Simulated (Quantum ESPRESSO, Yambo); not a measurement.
# SiC (F-43m): Bethe-Salpeter spectra with Yambo, part 2 of 4

How far does the k mesh set the exciton binding of SiC (F-43m)?

Quantum ESPRESSO 7.5 and Yambo 5.3.0; PBE and many-body steps on it, plane waves. Known limits of the many-body steps: not at the basis limit; coarse k mesh; bindings not settled in the k mesh.

So far. Step 4 (Screening and self-energy, 4×4×4 mesh, 50 bands …): The gap on the mesh goes from 1.36 eV to 1.99 eV, a correction of +0.62 eV. Step 5 (Empty states on the mesh, 4×4×4 mesh, 12 bands): On this mesh the gap is 1.361 eV.

## 7. Excitons

Optical absorption needs the electron-hole interaction, solved here in a basis of vertical transitions on the mesh.

This step: Bethe-Salpeter equation on PBE with a scissors shift, plane waves, norm-conserving pseudopotentials.

bse3.in

```
optics
bss
bse
em1s
dipoles
rim_cut
RandQpts= 1000000
RandGvec= 1 RL
Chimod= "HARTREE"
BSKmod= "SEX"
BSEmod= "resonant"
BSSmod= "d"
BSENGexx= 20 Ry
BSENGBlk= 4 Ry
% BSEQptR
 1 | 1 |
%
% BSEBands
 2 | 5 |
%
% BEnRange
 0 | 8 | eV
%
% BDmRange
 0.1 | 0.1 | eV
%
BEnSteps= 161
% BLongDir
 1 | 0 | 0 |
%
% BndsRnXs
 1 | 12 |
%
NGsBlkXs= 4 Ry
% LongDrXs
 1 | 1 | 1 |
%
% KfnQP_E
 0.986 | 1.0 | 1.0 |
%
WRbsWF
FFTGvecs= 33 Ry
```

Launch:

```
$ OMP_NUM_THREADS=1 mpirun -n 4 yambo -F bse3.in -J bse3 -C bse3 > bse3.log
```

What it wrote:

```text
 Yambo, version 5.3.0

 [02] CORE Variables Setup
 =========================

  [... cell, symmetries and grids as in the set-up ...]

  [02.05] Energies & Occupations
  ==============================

  [X] === General ===
  [X] Electronic Temperature                        :  0.000000  0.000000 [eV K]
  [X] Bosonic    Temperature                        :  0.000000  0.000000 [eV K]
  [X] Finite Temperature mode                       : no
  [X] El. density                                   :  0.38662E+24 [cm-3]
  [X] Fermi Level                                   :  9.496078 [eV]

  [X] === Gaps and Widths ===
  [X] Conduction Band Min                           :  1.361349 [eV]
  [X] Valence Band Max                              :  0.000000 [eV]
  [X] Filled Bands                                  :   4
  [X] Empty Bands                                   :   5  12
  [X] Direct Gap                                    :  4.552957 [eV]
  [X] Direct Gap localized at k                     :   7
  [X] Indirect Gap                                  :  1.361349 [eV]
  [X] Indirect Gap between kpts                     :   1   7
  [X] Last valence band width                       :  4.691461 [eV]
  [X] 1st conduction band width                     :  4.862002 [eV]

 [03] Transferred momenta grid and indexing
 ==========================================

 [BZ sampling] Q-grid is User defined and/or read from the database

 IBZ Q-points                                      :   8
 BZ  Q-points                                      :   64

 K/Q-points units:
 rlu = crystal or reduced units; cc = cartesian coordinates; iku = interal k-units

 Q [1]          [rlu]:  0.000000  0.000000  0.000000
 Q [2]          [rlu]: -0.86518E-17 -0.86518E-17  0.25000
 Q [3]          [rlu]:  0.17304E-16  0.17304E-16 -0.50000
 Q [4]          [rlu]:  0.23594E-17  0.25000      0.25000
 Q [5]          [rlu]:  0.14582E-17  0.25000      0.50000
 Q [6]          [rlu]: -0.93719E-16  0.25000     -0.25000
 Q [7]          [rlu]: -0.47188E-17 -0.50000     -0.50000
 Q [8]          [rlu]:  0.250000 -0.500000 -0.250000

  [03.01] X + BSE indexes
  =======================

   [03.01.01] Sigma indexes
   ========================

 [04] Coloumb potential Random Integration (RIM)
 ===============================================

  [04.01] RIM initialization
  ==========================

  * Diagonal components only detected *

  8 x (sBL volume)        :  0.222050 [a.u.]
  sBZ random points       :  1000000
  Points outside the sBZ  :   7996195
  RL volume               :  1.776402 [a.u.]
  Integrated volume       :  1.777248 [a.u.]

  [04.02] RIM integrals
  =====================

  Gamma point sphere radius             :  0.109842 [a.u.]
  Points outside the sphere             :   799659
  [Int_sBZ(q=0) 1/q^2]*(Vol_sBZ)^(-1/3) =:  7.764404
                                 should be <:  7.795600

  Summary of Coulomb integrals for non-metallic bands |Q|[au] RIM/Bare

  Q [1] 0.100000E-4 0.995998 * Q [2] 0.330365 1.064860
  Q [4] 0.381473 1.063764 * Q [6] 0.539484 1.026684
  Q [5] 0.632601 1.019317 * Q [3] 0.660731 1.017217
  Q [7] 0.762946 1.013693 * Q [8] 0.853000 1.010740

 [05] External/Internal QP corrections
 =====================================

 [QP_apply] Action to be applied: USER defined scissor

  [05.01]  QP corrections report
  ==============================

  [K+QP] === General ===
  [K+QP] Electronic Temperature                     :  0.000000  0.000000 [eV K]
  [K+QP] Bosonic    Temperature                     :  0.000000  0.000000 [eV K]
  [K+QP] Finite Temperature mode                    : no
  [K+QP] El. density                                :  0.38662E+24 [cm-3]
  [K+QP] Fermi Level                                :  0.000000 [eV]

  [K+QP] === Gaps and Widths ===
  [K+QP] Conduction Band Min                        :  2.347349 [eV]
  [K+QP] Valence Band Max                           :  0.000000 [eV]
  [K+QP] Filled Bands                               :   4
[...]

 [11] Game Over & Game summary
```

Numbers from this step:

```
transitions in the window                                      : 192
direct gap of the transition levels                            : 5.539 eV
lowest state                                                   : 5.169 eV
first strong exciton (over a fiftieth of the strongest listed) : 5.179 eV
binding of the lowest state below the direct gap               : 0.3703 eV
Coulomb term of one mesh cell                                  : 0.4199 eV
```

The binding is 0.88 times the screened Coulomb term of one mesh cell (0.42 eV), so it is not shown settled.

The lowest state lies at 5.169 eV, 0.370 eV under the direct gap.

Lines within 3 meV are set at the lowest of them, and the highest group, which the list may cut short, is left out; lines within 3 meV are set at the lowest of them, and the highest group, which the list may cut short, is left out. Exciton lines, with heights relative to the strongest:

```csv
position (eV),lines merged,"strength, relative"
5.169,3,0.2
5.178,3,24
6.419,3,100
6.465,3,0.0
6.587,3,0.0
6.619,3,0.0
6.646,2,0.0
```

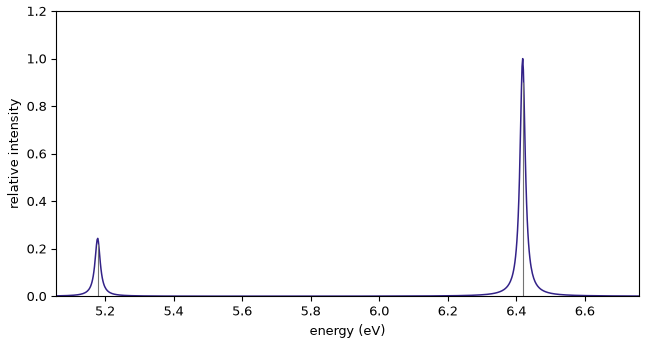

The exciton spectrum, broadened with Lorentzians of width 0.018 eV; bars mark the lines.

The ε₂ has structure finer than the step of the table below, so its rows give means over 0.5 eV, whole bins alone (the curve runs from 0 to 8 eV). Peaks (eV: height): BSE 5.20: 30.0, 6.40: 121; no electron-hole interaction 5.55: 17.4, 7.00: 84.7, 7.60: 47.0.

Field along x; broadening 0.1 eV; transition window only. Limits: finite bands, cutoff and mesh; coarse k mesh; exciton not shown settled in the k mesh. ε₂ against photon energy; means over each step:

```csv
photon energy (eV),BSE,no electron-hole interaction
0.5,0.0565,0.0434
1.0,0.0681,0.0510
1.5,0.0838,0.0609
2.0,0.106,0.0741
2.5,0.138,0.0923
3.0,0.189,0.119
3.5,0.280,0.160
4.0,0.472,0.232
4.5,1.13,0.388
5.0,12.5,1.05
5.5,6.51,8.61
6.0,10.5,2.25
6.5,59.7,4.94
7.0,12.4,45.8
7.5,5.51,34.5
```

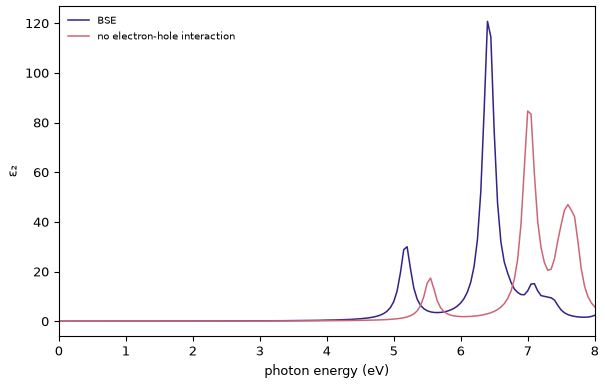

ε₂ against photon energy.

## 8. Triplet (no exchange term)

bse4.in, as its differences from bse3.in of step 7:

```diff
@@ -12,3 +12,3 @@
 BSSmod= "d"
-BSENGexx= 20 Ry
+BSENGexx= 1 RL
 BSENGBlk= 4 Ry
```

Launch:

```
$ OMP_NUM_THREADS=1 mpirun -n 4 yambo -F bse4.in -J bse4,bse3_W -C bse4 > bse4.log
```

What it wrote:

```text
 Yambo, version 5.3.0

 [02] CORE Variables Setup
 =========================

  [... cell, symmetries and grids as in the set-up ...]

  [02.05] Energies & Occupations
  ==============================

  [X] === General ===
  [X] Electronic Temperature                        :  0.000000  0.000000 [eV K]
  [X] Bosonic    Temperature                        :  0.000000  0.000000 [eV K]
  [X] Finite Temperature mode                       : no
  [X] El. density                                   :  0.38662E+24 [cm-3]
  [X] Fermi Level                                   :  9.496078 [eV]

  [X] === Gaps and Widths ===
  [X] Conduction Band Min                           :  1.361349 [eV]
  [X] Valence Band Max                              :  0.000000 [eV]
  [X] Filled Bands                                  :   4
  [X] Empty Bands                                   :   5  12
  [X] Direct Gap                                    :  4.552957 [eV]
  [X] Direct Gap localized at k                     :   7
  [X] Indirect Gap                                  :  1.361349 [eV]
  [X] Indirect Gap between kpts                     :   1   7
  [X] Last valence band width                       :  4.691461 [eV]
  [X] 1st conduction band width                     :  4.862002 [eV]

 [03] Transferred momenta grid and indexing
 ==========================================

 IBZ Q-points                                      :   8
 BZ  Q-points                                      :   64

 K/Q-points units:
 rlu = crystal or reduced units; cc = cartesian coordinates; iku = interal k-units

 Q [1]          [rlu]:  0.000000  0.000000  0.000000
 Q [2]          [rlu]: -0.86518E-17 -0.86518E-17  0.25000
 Q [3]          [rlu]:  0.17304E-16  0.17304E-16 -0.50000
[...]

 [11] Game Over & Game summary
[key lines of the parts left out:]
```

The lowest triplet lies at 5.128 eV; without spin-orbit coupling triplets are dark, so no spectrum is read.

## 9. Empty states on the mesh, 6×6×6 mesh, 12 bands

This step: Quantum ESPRESSO 7.5; DFT, PBE, plane waves, norm-conserving pseudopotentials.

pw.in

```
&control
  calculation = 'nscf'
  prefix = 'x'
  outdir = 'o'
  pseudo_dir = 'pseudo'
/
&system
  ibrav = 0
  nat = 2
  ntyp = 2
  ecutwfc = 74.0
  nbnd = 12
  force_symmorphic = .true.
/
&electrons
  conv_thr = 1e-9
  electron_maxstep = 80
  diago_full_acc = .true.
  diago_thr_init = 5e-6
/
ATOMIC_SPECIES
  Si 28.085 Si.upf
  C 12.011 C.upf
CELL_PARAMETERS angstrom
  -0.0000000000 2.1790000000 2.1790000000
  2.1790000000 -0.0000000000 2.1790000000
  2.1790000000 2.1790000000 -0.0000000000
ATOMIC_POSITIONS crystal
  Si 0.0000000000 0.0000000000 0.0000000000
  C 0.2500000000 0.2500000000 0.2500000000
K_POINTS automatic
  6 6 6 0 0 0
```

Launch:

```
$ OMP_NUM_THREADS=1 mpirun -n 4 pw.x -nk 4 -in pw.in > pw.out
```

What it wrote:

```text
[banner, memory and clock lines left out]
Program PWSCF v.7.5 starts

     Atomic positions and unit cell read from directory:
     o/x.save/

     Message from routine setup:
     using ibrav=0 with symmetry is DISCOURAGED, use correct ibrav instead

     G-vector sticks info

     bravais-lattice index     =            0
     lattice parameter (alat)  =       5.8233  a.u.
     unit-cell volume          =     139.6363 (a.u.)^3
     number of atoms/cell      =            2
     number of atomic types    =            2
     number of electrons       =         8.00
[...]
-5.9135   9.4961   9.4961   9.4961  15.7194  16.8074  16.8074  16.8074
    24.0247  24.0247  25.9551  26.7794

          k = 0.1179 0.1179-0.1179 (  1489 PWs)   bands (ev):

    -5.3746   7.1224   9.1655   9.1655  15.8365  17.3236  17.3236  17.8449
    22.4957  22.4957  25.1676  28.4713

          k = 0.2357 0.2357-0.2357 (  1501 PWs)   bands (ev):

    -3.8486   3.3156   8.6503   8.6503  15.1794  17.1450  17.1450  19.4109
    23.7912  23.7912  24.7588  32.1409

          k =-0.3536-0.3536 0.3536 (  1502 PWs)   bands (ev):

     [... further k-points ...]

     highest occupied, lowest unoccupied level (ev):     9.4961   10.8574

     XML data file, pseudopotentials, collected wavefunctions
```

Elapsed: 1.1 s, on 4 MPI ranks; peak memory 0.05 GiB.

This step gave:

* gap: 1.361 eV
* k of the valence top: 0, 0, 0
* k of the conduction bottom: 0, -0.5, -0.5
* least direct gap: 4.553 eV
* k points computed: 16
* lowest point of the top converged band, above the valence top: 17.28 eV

On this mesh the gap is 1.361 eV.

## 10. Conversion and set-up

This step: Yambo 5.3.0; conversion and set-up on PBE, plane waves, norm-conserving pseudopotentials.

Launch:

```
$ (cd o/x.save; p2y > p2y.log; mv SAVE ../..); yambo > setup.log
```

What it wrote:

```text
 Yambo, version 5.3.0

 [02] CORE Variables Setup
 =========================

  [02.01] Unit cells
  ==================

  Cell kind             :  FCC
  Atoms in the cell     :  Si  C
  number of Si atoms    :  1
  number of C  atoms    :  1

  List of atomic masses
  Mass of Si    :  28.08500
  Mass of C     :  12.01100

  List of atomic coordinates    : [cc]
  Si1       :  0.000000  0.000000  0.000000  order 1
  C1       :  2.058857  2.058857  2.058857  order 2

  Alat factors          :  4.117713  4.117713  4.117713 [a.u.]
  Direct lattice volume :  139.6363 [a.u.]
[...]
Q [ 1]         [rlu]:  0.000000  0.000000  0.000000
 Q [ 2]         [rlu]:  0.16734E-16  0.16734E-16  0.16667
 Q [ 3]         [rlu]:  0.33468E-16  0.33468E-16  0.33333
[...]
Q [ 8]         [rlu]: -0.19076E-16  0.16667     -0.33333
 Q [ 9]         [rlu]: -0.57120E-17  0.16667     -0.16667
 Q [10]         [rlu]:  0.31459E-17  0.33333      0.33333
     [... 4 further rows ...]
 Q [15]         [rlu]:  0.166667  0.333333 -0.333333
 Q [16]         [rlu]:  0.166667 -0.500000 -0.333333

  [03.01] X indexes
  =================

   [03.01.01] Sigma indexes
   ========================

 [06] Game Over & Game summary
```

(Continued in part 3 of 4.)

[Paths, hosts, dates, memory and timing lines, banners, echoed tables and standing remarks are left out of the program output.]

[Logs are printed without paths, hosts, clocks, repeated set-up lines and the standing remarks that a program may print on its own settings, such as how far it seeks lower states.]

[Runs of the session that timed out or met a known fault of the program may be left out.]

[Hosts, paths, dates, database ids (printed as entryN), source tags and the programs' standing remarks are cut or masked in the printed files.]
